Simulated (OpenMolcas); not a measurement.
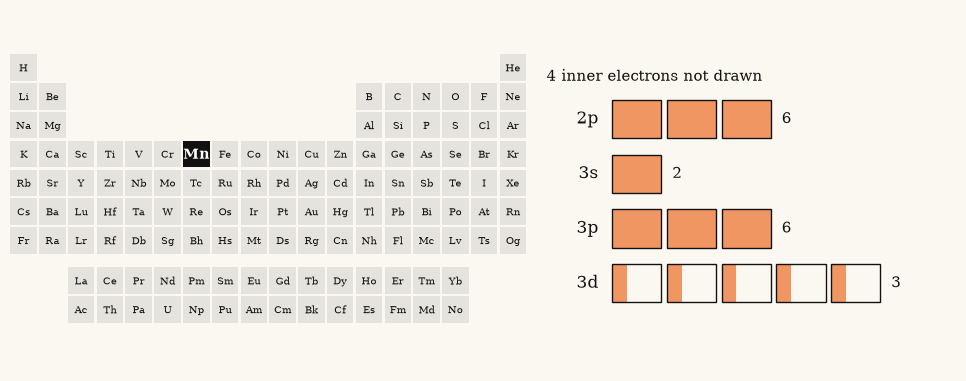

**Figure 1.** Left, the place of manganese in the periodic table; right, the outer shells of the leading configuration of the lowest level: a box for each of the 2l + 1 orbitals, shaded by the share of the shell that is filled, with the electron count at the right.

Mn⁴⁺: multiconfigurational calculation (part 1 of 2)

Mn⁴⁺, among 6 point charges of −2 e at 1.89 Å, octahedron (Oh), whose field is part of the energies. Computed at this level: state-averaged CASSCF, active space 3 electrons in the shell 3d, basis ANO-RCC-VDZP, DKH2 scalar Hamiltonian, spin-orbit coupling by RASSI with atomic mean-field integrals (OpenMolcas).

## Input
```
&GATEWAY
Coord
1

Mn 0.0 0.0 0.0
Basis=ANO-RCC-VDZP
Group=XYZ
NoMove
AngMom=0.0 0.0 0.0
AMFI
XField
3 Angstrom 0
1.890000 0.000000 0.000000 -2.000000
0.000000 1.890000 0.000000 -2.000000
0.000000 0.000000 1.890000 -2.000000
&SEWARD
&RASSCF
FileOrb=start.orb
Symmetry=1
Spin=4
nActEl=3 0 0
Inactive=3 6
Ras2=5 0
CIRoot=10 10 1
SDav=10
CIMx=300
Iter=120 100
PrWF=0.3
OrbListing=Nothing
MaxOrb=0
>>> COPY $Project.JobIph JOB001
&RASSCF
FileOrb=start.orb
Symmetry=1
Spin=2
nActEl=3 0 0
Inactive=3 6
Ras2=5 0
CIRoot=40 40 1
SDav=40
CIMx=300
Iter=120 100
PrWF=0.3
OrbListing=Nothing
MaxOrb=0
>>> COPY $Project.JobIph JOB002
&RASSI
NrOfJobIphs=2 10 40
1 2 3 4 5 6 7 8 9 10
1 2 3 4 5 6 7 8 9 10 11 12 13 14 15 16 17 18 19 20 21 22 23 24 25 26 27
28 29 30 31 32 33 34 35 36 37 38 39 40
IphNames
JOB001
JOB002
EJob
SpinOrbit
DIPRint=1.0
SOCoupling=1000.0
Subsets=2
Property=9
'ANGMOM' 1 'ANGMOM' 2 'ANGMOM' 3 'MLTPL  1' 1 'MLTPL  1' 2 'MLTPL  1' 3
'AMFI' 1 'AMFI' 2 'AMFI' 3
SOProperty=3
'ANGMOM' 1 'ANGMOM' 2 'ANGMOM' 3
```

The file start.orb holds starting orbitals from an earlier step. A driver script formed the levels outside the program, from RASSI's spin-orbit matrix and the active-space energies, averaged over the components of each term or state.

Command:
```bash
OMP_NUM_THREADS=1 MOLCAS_MEM=1689 MOLCAS_PROJECT=a pymolcas a.inp > a.log  # once for each step of the input, in one work folder
```

## The program's output (extracts)
```
--- SEWARD ---
Basis set label: MN.ANO-RCC...5S4P2D1F.

      Electronic valence basis set:
      ------------------
      Associated Effective Charge  25.000000 au
      Associated Actual Charge     25.000000 au
      Nuclear Model: Point charge

      Shell  nPrim  nBasis  Cartesian Spherical Contaminant
         s      21       5        X
         p      15       4        X
         d      10       2                 X
         f       6       1                 X
                  Relativistic Douglas-Kroll-Hess integrals:
                    - DKH order of Hamiltonian: 2
                    - DKH order of Properties : 0
                  Atomic mean-field integrals
--- RASSCF ---
Wave function specifications:
      -----------------------------

      Number of closed shell electrons          18
      Number of electrons in active shells       3
      Max number of holes in RAS1 space          0
      Max nr of electrons in RAS3 space          0
      Number of inactive orbitals                9
      Number of active orbitals                  5
      Number of secondary orbitals              20
      Spin quantum number                      1.5
      State symmetry                             1
Orbital specifications:
      -----------------------

      Symmetry species                           1   2
                                                ag  au
      Frozen orbitals                            0   0
      Inactive orbitals                          3   6
      Active orbitals                            5   0
      RAS1 orbitals                              0   0
      RAS2 orbitals                              5   0
      RAS3 orbitals                              0   0
      Secondary orbitals                         7  13
      Deleted orbitals                           0   0
      Number of basis functions                 15  19
      Number of CSFs                            10
      Number of root(s) required                10
      Iter CI   SX   CI       RASSCF       Energy    max ROT     max BLB   max BLB  Level Ln srch  Step   QN
          iter iter root      energy       change     param      element    value   shift minimum  type update
 Nr of preliminary CI iterations:   1
      Total energies have been shifted. Add                -1000.00 au
        1   1    5    0  -166.56163870    0.00E+00  -2.42E-01*   5  11 2 -5.90E-01*  0.00   0.00    SX    NO
        2   1    5    0  -166.95099143   -3.89E-01*  3.82E-02    6  12 2  2.09E-01*  0.14   0.00    SX    NO
        3   1    4    0  -166.96507469   -1.41E-02* -2.18E-02    6  12 2 -3.48E-02*  0.06   0.00    SX    NO
        4   1    4    0  -166.96640712   -1.33E-03*  8.12E-03    6  12 2  1.82E-02*  0.09   0.00    SX    NO
        5   1    4    0  -166.96662355   -2.16E-04*  2.33E-03    6  12 2 -6.83E-03*  0.08   0.72    QN   YES
        6   1    3    0  -166.96666355   -4.00E-05*  2.06E-05    3  12 2  4.03E-05   0.08   1.01    QN   YES
        7   1    2    0  -166.96666355   -2.23E-09  -4.78E-07    4  10 2  2.03E-06   0.08   1.01    QN   YES
      Convergence after  7 iterations
        8   1    2    0  -166.96666355   -4.09E-12  -4.78E-07    6  12 2  1.77E-07   0.08   1.01    QN   YES
      Natural orbitals and occupation numbers for root  1
      sym 1:   1.000000   1.000000   0.000000   1.000000   0.000000
      Natural orbitals and occupation numbers for root  2
      sym 1:   0.979493   1.000000   0.979493   0.020507   0.020507
      Natural orbitals and occupation numbers for root  3
      sym 1:   0.023795   1.000000   0.023795   0.976205   0.976205
::    RASSCF root number  1 Total energy:  -1167.01225404
::    RASSCF root number  2 Total energy:  -1166.99710740
::    RASSCF root number  3 Total energy:  -1166.99710740
::    RASSCF root number  4 Total energy:  -1166.99710740
::    RASSCF root number  5 Total energy:  -1166.98533769
::    RASSCF root number  6 Total energy:  -1166.98533769
::    RASSCF root number  7 Total energy:  -1166.98533769
::    RASSCF root number  8 Total energy:  -1166.90234873
::    RASSCF root number  9 Total energy:  -1166.90234873
::    RASSCF root number 10 Total energy:  -1166.90234873
--- RASSCF ---
Wave function specifications:
      -----------------------------

      Number of closed shell electrons          18
      Number of electrons in active shells       3
      Max number of holes in RAS1 space          0
      Max nr of electrons in RAS3 space          0
      Number of inactive orbitals                9
      Number of active orbitals                  5
      Number of secondary orbitals              20
      Spin quantum number                      0.5
      State symmetry                             1
Orbital specifications:
      -----------------------

      Symmetry species                           1   2
                                                ag  au
      Frozen orbitals                            0   0
      Inactive orbitals                          3   6
      Active orbitals                            5   0
      RAS1 orbitals                              0   0
      RAS2 orbitals                              5   0
      RAS3 orbitals                              0   0
      Secondary orbitals                         7  13
      Deleted orbitals                           0   0
      Number of basis functions                 15  19
      Number of CSFs                            40
      Number of root(s) required                40
      Iter CI   SX   CI       RASSCF       Energy    max ROT     max BLB   max BLB  Level Ln srch  Step   QN
          iter iter root      energy       change     param      element    value   shift minimum  type update
 Nr of preliminary CI iterations:   1
      Total energies have been shifted. Add                -1000.00 au
        1   1    3    0  -166.83318504    0.00E+00   1.53E-02    7  14 1 -1.22E-02*  0.08   0.00    SX    NO
        2   1    4    0  -166.83387902   -6.94E-04*  3.77E-03    5  10 2 -1.13E-02*  0.06   0.00    SX    NO
        3   1    4    0  -166.83393977   -6.08E-05* -1.74E-03    5  10 2  3.51E-03*  0.07   0.00    SX    NO
        4   1    4    0  -166.83394919   -9.42E-06* -6.74E-04    5  10 2 -1.50E-03*  0.07   0.00    SX    NO
        5   1    4    0  -166.83395070   -1.50E-06* -1.95E-04    5  10 2  5.94E-04*  0.07   0.71    QN   YES
        6   1    2    0  -166.83395098   -2.88E-07*  4.00E-07    2  10 2 -6.23E-07   0.07   1.00    QN   YES
        7   1    2    0  -166.83395098    2.27E-13   1.57E-08    5   7 2  8.96E-08   0.07   0.26    QN   YES
      Convergence after  7 iterations
        8   1    2    0  -166.83395098    9.09E-13   1.57E-08    4   8 2  2.97E-08   0.07   0.26    QN   YES
      Natural orbitals and occupation numbers for root  1
      sym 1:   0.154971   0.146750   0.913962   0.835832   0.948483
      Natural orbitals and occupation numbers for root  2
      sym 1:   0.146750   0.154971   0.963020   0.884890   0.850369
      Natural orbitals and occupation numbers for root  3
      sym 1:   0.153306   0.870189   0.342400   0.769153   0.864952
::    RASSCF root number  1 Total energy:  -1166.91024849
::    RASSCF root number  2 Total energy:  -1166.91024849
::    RASSCF root number  3 Total energy:  -1166.90790501
::    RASSCF root number  4 Total energy:  -1166.90790501
::    RASSCF root number  5 Total energy:  -1166.90790501
::    RASSCF root number  6 Total energy:  -1166.90472126
::    RASSCF root number  7 Total energy:  -1166.89927470
::    RASSCF root number  8 Total energy:  -1166.89927470
::    RASSCF root number  9 Total energy:  -1166.89927470
::    RASSCF root number 10 Total energy:  -1166.87910105
::    RASSCF root number 11 Total energy:  -1166.87910105
::    RASSCF root number 12 Total energy:  -1166.87910105
::    RASSCF root number 13 Total energy:  -1166.87743466
::    RASSCF root number 14 Total energy:  -1166.87743466
::    RASSCF root number 15 Total energy:  -1166.87743466
::    RASSCF root number 16 Total energy:  -1166.87020001
::    RASSCF root number 17 Total energy:  -1166.87020001
::    RASSCF root number 18 Total energy:  -1166.86600904
::    RASSCF root number 19 Total energy:  -1166.86600904
::    RASSCF root number 20 Total energy:  -1166.86600904
::    RASSCF root number 21 Total energy:  -1166.86350811
::    RASSCF root number 22 Total energy:  -1166.86350811
::    RASSCF root number 23 Total energy:  -1166.86350811
::    RASSCF root number 24 Total energy:  -1166.85545039
::    RASSCF root number 25 Total energy:  -1166.85545039
::    RASSCF root number 26 Total energy:  -1166.85545039
::    RASSCF root number 27 Total energy:  -1166.84780336
::    RASSCF root number 28 Total energy:  -1166.84780336
::    RASSCF root number 29 Total energy:  -1166.78406447
::    RASSCF root number 30 Total energy:  -1166.78186261
```

(Continued in part 2.) Outcome of the run: converged.

Time and hardware: the OpenMolcas run behind this took 9.9 s of wall time on one thread of Arm Neoverse V1. The host was shared with other jobs, which can slow a run.
